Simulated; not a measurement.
# A hop: V_Cl in SrCl₂

A Cl vacancy in SrCl₂ (Fm3̄m), in a supercell of 108 atoms with charge +1. A path for a Cl atom between two relaxed sites was found by the nudged elastic band method with three images, the highest of which climbs to the saddle (PBEsol). Points are images; the line only guides the eye.

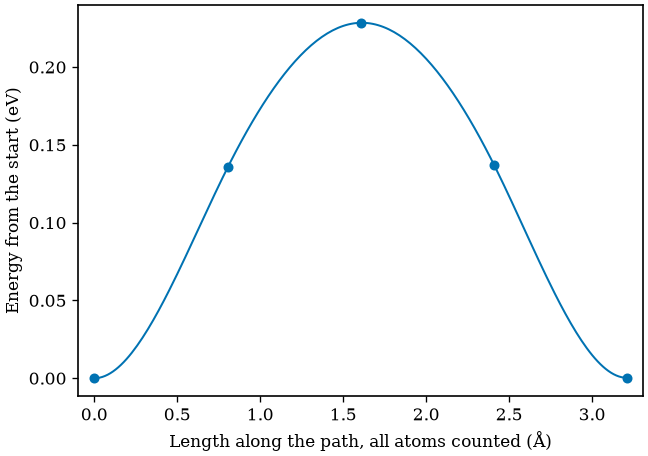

The barrier is 0.23 eV, the same both ways to within 0.01 eV. At the highest image the moving Cl atom is 2.73 Å from its nearest neighbour, a Sr atom, against 2.93 Å at the start. With an assumed attempt frequency of 10¹³ per second, that means about 1.3 × 10¹⁰ hops per second at 400 K. No image-charge correction is applied; it largely cancels along a path at fixed charge.

Unless a measurement is named, the values are calculated.

Measured cost: 15 s on 1 × NVIDIA GB200 (shared by up to 2 runs) with 32 threads of Arm Neoverse V2, shared host (nudged elastic band, PBEsol, Sr36Cl71, 107 atoms, charge +1, k-mesh 1×1×1, cutoff 420 eV).
